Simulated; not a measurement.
# Run report: CaLaSi4, single-point calculation

- system: CaLaSi4 (I-4m2, 6 atoms in the cell)
- method: DFT PBEsol, scalar-relativistic, plane waves, PAW, no spin polarisation

The structure derives from a Materials Project entry. Figures and captions count atoms from 1; the log counts them from 0 in places.

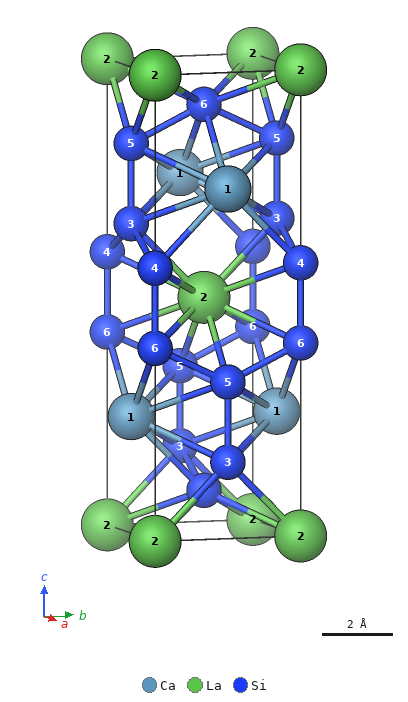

**Figure 1.** The structure (ball-and-stick view of the cell 2 times as large as that of the calculation, set on its symmetry axes, seen slightly off an axis; atoms are numbered from 1 in the order of the input). An atom can appear more than once, as a periodic image. Near neighbours in the periodic cell (some may lie outside the picture): Ca has 12 Si at 3.11 to 3.31 Å; La has 12 Si at 3.11 to 3.31 Å; Si has 4 Ca at 3.31 Å, 2 La at 3.11 Å and 3 Si at 2.31 to 2.43 Å; Si has 2 Ca at 3.11 Å, 4 La at 3.31 Å and 3 Si at 2.31 to 2.43 Å.

### Input file
```yaml
crystal:
  lattice:
    - [-2.19472005, 2.19472005, 6.72150219]
    - [2.19472005, -2.19472005, 6.72150219]
    - [2.19472005, 2.19472005, -6.72150219]
  atoms:
    - { symbol: Ca, position: [0.25, 0.75, 0.5] }
    - { symbol: La, position: [0.0, 0.0, 0.0] }
    - { symbol: Si, position: [0.66400821, 0.16400821, 0.5] }
    - { symbol: Si, position: [0.5859637, 0.5859637, 0.0] }
    - { symbol: Si, position: [0.83599179, 0.33599179, 0.5] }
    - { symbol: Si, position: [0.4140363, 0.4140363, 0.0] }
basis:
  ecutwfc: 420
kpoints:
  mp_grid: { grid: [6, 6, 6] }
hamiltonian:
  xc: pbesol
scf:
  occupations: { method: gaussian, width: 0.1 }
output:
  forces: true
  stress: true
  eigenvalues: true
```

Hardware: 8 threads of AMD EPYC (Zen 3), 32 GiB of memory available, shared host.

Launched with:
```bash
dft run input.yaml --threads 8 --pin off --max-ram 14336MiB --backend cpu --events-out ev --progress --plain --runs-dir out
```

### Log
```
basis.fft_grid_basis auto: the FFT boxes are laid along the combinations [[1, 0, 1], [0, 1, 1], [0, 0, 1]] of the cell's own vectors, 4.389, 4.389 and 7.404 Å long. The dense box has 30×30×50 points. Along the cell's own vectors, as sized, it would have 50×50×50, 2.78 times as many. Of the 8 symmetry operations that the crystal satisfies within crystal.symmetry.tolerance (time reversal apart; of a slab, those that keep its plane) the dense box along the cell's own vectors carries 8, and the one as laid loses 6 of those. basis.fft_grid_basis: typed keeps the cell's own vectors: state it where this run's energies or levels are differenced outside the engine with another run's, or held beside a run that keeps those vectors.
Engine: dft, x86_64-unknown-linux-gnu
Pseudopotentials: kind: paw
Pseudopotential: Ca, paw, valence charge 10, recommended cutoff 420 eV (normal), Ca.paw
Pseudopotential: La, paw, valence charge 11, recommended cutoff 420 eV (normal), La.paw
Pseudopotential: Si, paw, valence charge 4, recommended cutoff 420 eV (normal), Si.paw
Functional definition: PBEsol
  exchange = pbesol_x
  correlation = pbesol_c
Crystal: 6 atoms, lattice volume = 129.504 Å³
Basis set: ecut = 420 eV, 2543 PW (Γ), FFT grids on a1+a3, a2+a3, a3, exchange–correlation on 60×60×100 points (8 copies of the dense FFT grid, shifted against one another)
Bands: 25, of which v1, the nominal top of the filled ones, is band 19 counted from 1 (18 counted from 0)
Symmetry: 8 space group operations
Space group: I-4m2 (ITA 119), of the structure as read, at distance tolerance 5.1e-5 Å
k-points: 30 of 216 (time reversal used)
Non-local potential: Ca, projectors of the file, l = 0: 3, l = 1: 2, l = 2: 2
Non-local potential: La, projectors of the file, l = 0: 3, l = 1: 2, l = 2: 2, l = 3: 3
Non-local potential: Si, projectors of the file, l = 0: 2, l = 1: 2, l = 2: 2
PAW form: soft (Blöchl's): semilocal exchange-correlation on the pseudo side does not see the compensation charge
PAW frozen core: Ca, regenerated for the run's functional, and the local potential with it (the file was generated under x = pbe(κ = 0.804, μ = 0.2195149727645171), c = pbe(β = 0.06672455060314922))
PAW frozen core: La, regenerated for the run's functional, and the local potential with it (the file was generated under x = pbe(κ = 0.804, μ = 0.2195149727645171), c = pbe(β = 0.06672455060314922))
PAW frozen core: Si, regenerated for the run's functional, and the local potential with it (the file was generated under x = pbe(κ = 0.804, μ = 0.2195149727645171), c = pbe(β = 0.06672455060314922))
PAW one-centre angular grid: Ca, 110 points (default); XC on 64 Gauss nodes
PAW one-centre angular grid: La, 590 points (default); XC on 64 Gauss nodes
PAW one-centre angular grid: Si, 110 points (default); XC on 64 Gauss nodes
Initial density: superposition of atomic densities (neutral atoms: chi_scale 0, normalization atom), corrected by the library's trained network
Initial wavefunctions: pseudopotential atomic-orbital guess
Functional: x = pbesol(κ = 0.804, μ = 0.12345679012345678), c = pbesol(β = 0.046)
SCF iter   1: F=—  HF=-10444.379414 eV  |F-HF|=—  |Δ(HF+E_count)|=         —  Δρ=3.48e-3  dr2=4.40e-2  ethr=1.77e-3  ⟨swp⟩=6.8  Hψ=3985  notcnv=0
preconditioner: auto → Kerker (q_TF=auto, 2.214 Å⁻¹)  [metal: Δε(μ)=0.053 eV  Ē_g=8.685 eV  σ=0.100 eV  W_gap=0.28  n_scr=24 (ndim 8)  ℏωp=17.0 eV  f_vac=0.000  D(μ)=3.81/eV (n_scr^D=32)]
SCF iter   2: F=—  HF=-10444.374732 eV  |F-HF|=—  |Δ(HF+E_count)|=   4.68e-3  Δρ=1.85e-3  dr2=1.04e-2  ethr=1.19e-4  ⟨swp⟩=2.5  Hψ=1174  notcnv=0  defer=48
SCF iter   3: F=—  HF=-10444.373107 eV  |F-HF|=—  |Δ(HF+E_count)|=   1.63e-3  Δρ=4.01e-4  dr2=3.79e-4  ethr=2.82e-5  ⟨swp⟩=2.2  Hψ=1103  notcnv=0  defer=48
SCF iter   4: F=—  HF=-10444.373069 eV  |F-HF|=—  |Δ(HF+E_count)|=   3.79e-5  Δρ=1.13e-4  dr2=1.74e-5  ethr=1.02e-6  ⟨swp⟩=2.1  Hψ=1125  notcnv=0  defer=48
SCF iter   5: F=—  HF=-10444.373091 eV  |F-HF|=—  |Δ(HF+E_count)|=   2.15e-5  Δρ=1.82e-5  dr2=5.99e-7  ethr=4.72e-8  ⟨swp⟩=2.4  Hψ=1191  notcnv=0  defer=29
SCF iter   6: F=-10444.373091 eV  HF=-10444.373091 eV  |F-HF|=1.77e-8  |Δ(HF+E_count)|=   3.72e-8  Δρ=2.99e-6  dr2=2.99e-8  ethr=2.70e-10  ⟨swp⟩=11.1  Hψ=4225  notcnv=0
SCF 1 converged in 6 iterations: F = -10444.373091 eV  dr2 = 2.99e-8
  greatest PAW one-centre occupation: 0.995 electrons in one spin orbital (limit 2), on the Ca atom at site 0 (counted from 0), in its partial waves of l = 0
SCF converged after 6 iterations
Free energy (F): -10444.373091 eV
Harris-Foulkes:  -10444.373091 eV  (|F-HF|=1.77e-8)
Internal energy: -10444.354535 eV  (E = F + TS)
E sigma→0 (E₀):  -10444.363813 eV
Entropy (-TS):   -0.018556 eV (-3.093 meV/atom)
Fermi energy:    9.337678 eV
--- Per-component energies (eV) ---
  E_band       = -129.340989
  E_kinetic    = 632.118418
  E_local      = -1140.627589  (includes V_loc(G=0)·N_el)
  E_nonlocal   = 265.040937
  E_hartree    = 380.333425
  E_xc         = -494.481008
  E_vxc        = -506.983704  (∫ρ·V_xc dr)
  E_paw        = -8161.060212  (= ΣΔE_a)
  E_vpaw       = -139.554915  (= ΣTr[D̂ρ^β])
  E_aug_tail   = 0.000019  (compensation charges beyond the density's cutoff)
  E_ewald      = -1926.093070
  E_core_change = 0.414546  (= ΣΔE_core)
  E_smearing   = -0.018556  (= −TS)
  E_closure    = 0.000000  (closes the sum)
  Σ components = -10444.373091   (vs F -10444.373091, Δ=0.00e0)
--- Forces (eV/Å), atoms counted from 1 ---
  atom   1  Ca     0.00000000     0.00000000    -0.00000000
  atom   2  La    -0.00000000     0.00000000    -0.00000000
  atom   3  Si     0.00000000     0.00000000    -0.09312539
  atom   4  Si    -0.00000000     0.00000000     0.00947319
  atom   5  Si     0.00000000     0.00000000     0.09312539
  atom   6  Si    -0.00000000    -0.00000000    -0.00947319
  max |Σ_I F_I| component: 4.16e-17 eV/Å
--- Stress (GPa, compression-positive) ---
       -2.969775       0.000000       0.000000
        0.000000      -2.969775       0.000000
        0.000000      -0.000000      -2.402464
  P = ⅓ Tr σ = -2.7807 GPa (-27.807 kbar)
--- Band table (eV; the first three rows and the last of 30) ---
  k-point 0: bands = ["-31.5613", "-23.1934", "-12.6827", "-12.6814", "-12.6814", "-7.0910", "-6.9219", "-6.9219", "-2.0276", "0.6249", "1.2481", "5.6472", "5.6472", "6.6565", "7.0532", "7.0532", "7.1573", "8.1424", "9.0922", "10.2912", "10.4905", "10.7108", "10.7108", "10.8418", "11.3701"]
  k-point 1: bands = ["-31.5607", "-23.1873", "-12.6898", "-12.6887", "-12.6798", "-7.0672", "-7.0184", "-6.9777", "-1.6323", "0.7086", "1.2644", "4.5629", "4.7430", "6.0414", "6.9908", "7.1220", "8.4226", "8.9062", "9.3957", "9.8880", "9.9380", "10.0839", "10.4213", "11.1641", "11.2756"]
  k-point 2: bands = ["-31.5596", "-23.1754", "-12.7038", "-12.7028", "-12.6747", "-7.1380", "-7.1082", "-7.0018", "-0.8831", "0.6023", "1.1346", "3.3224", "4.7699", "5.4264", "6.5251", "6.9921", "7.7540", "8.0573", "9.9387", "10.5654", "10.6104", "10.8526", "11.3112", "11.4227", "11.4604"]
  k-point 29: bands = ["-31.5613", "-23.1935", "-12.6815", "-12.6815", "-12.6810", "-7.1102", "-6.9216", "-6.9216", "-1.2925", "-1.1073", "3.8885", "4.1670", "5.6992", "5.6992", "6.7875", "7.0843", "7.0843", "7.6589", "9.7505", "9.7505", "10.0486", "10.9339", "11.0856", "11.2488", "11.4486"]
```

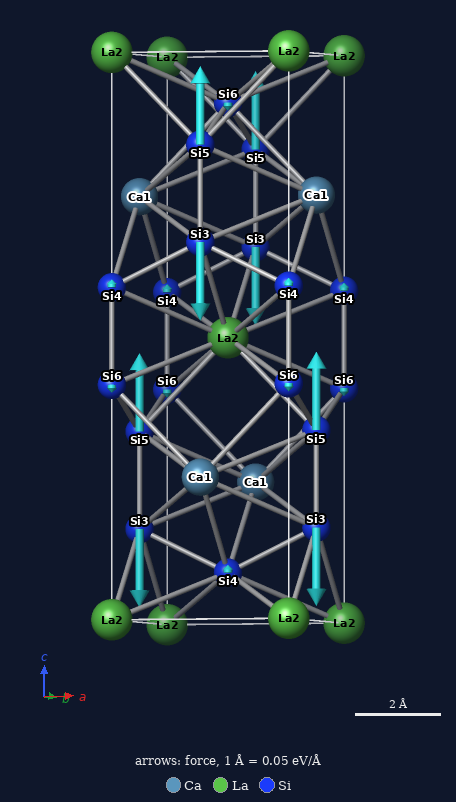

**Figure 2.** Forces on the atoms as teal arrows (ball-and-stick view of the cell 2 times as large as that of the calculation, set on its symmetry axes, seen at an oblique angle; atoms are numbered from 1 in the order of the input). The largest act on Si3, Si5 (0.09 eV/Å). The geometry is not a stationary point of this energy.

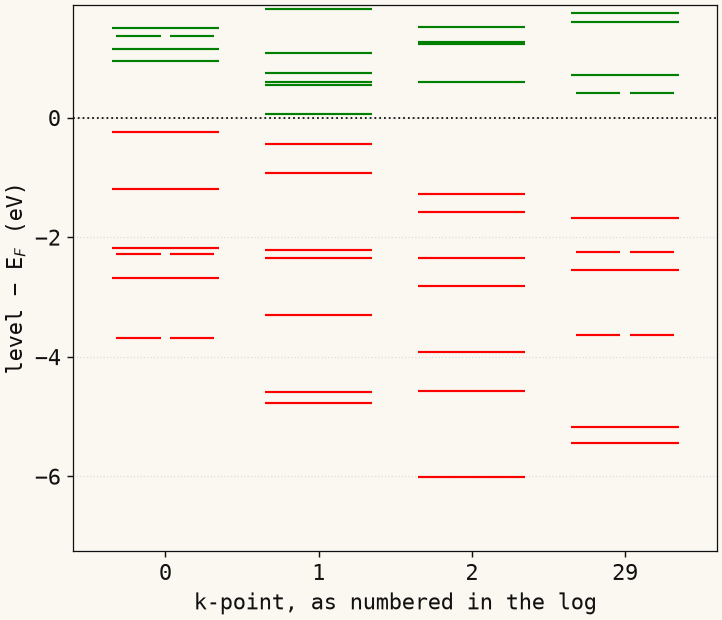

**Figure 3.** Kohn–Sham levels near the Fermi level (dotted) at the few k-points that the log prints; levels within 0.02 eV of each other stand side by side. The system is metallic on the full mesh.

### Summary

- outcome: converged
- space group (tolerance 0.01 Å): I-4m2 (119)
- electrons treated: 37
- free energy: −10444.3731 eV
- Fermi energy: 9.338 eV
- gap on the k-point mesh: none (metallic)
- pressure: −2.78 GPa
- largest force (length of the vector): 0.093 eV/Å
- wall time: 1.4 s (CPU time 8.7 s)
- peak memory: 0.53 GiB
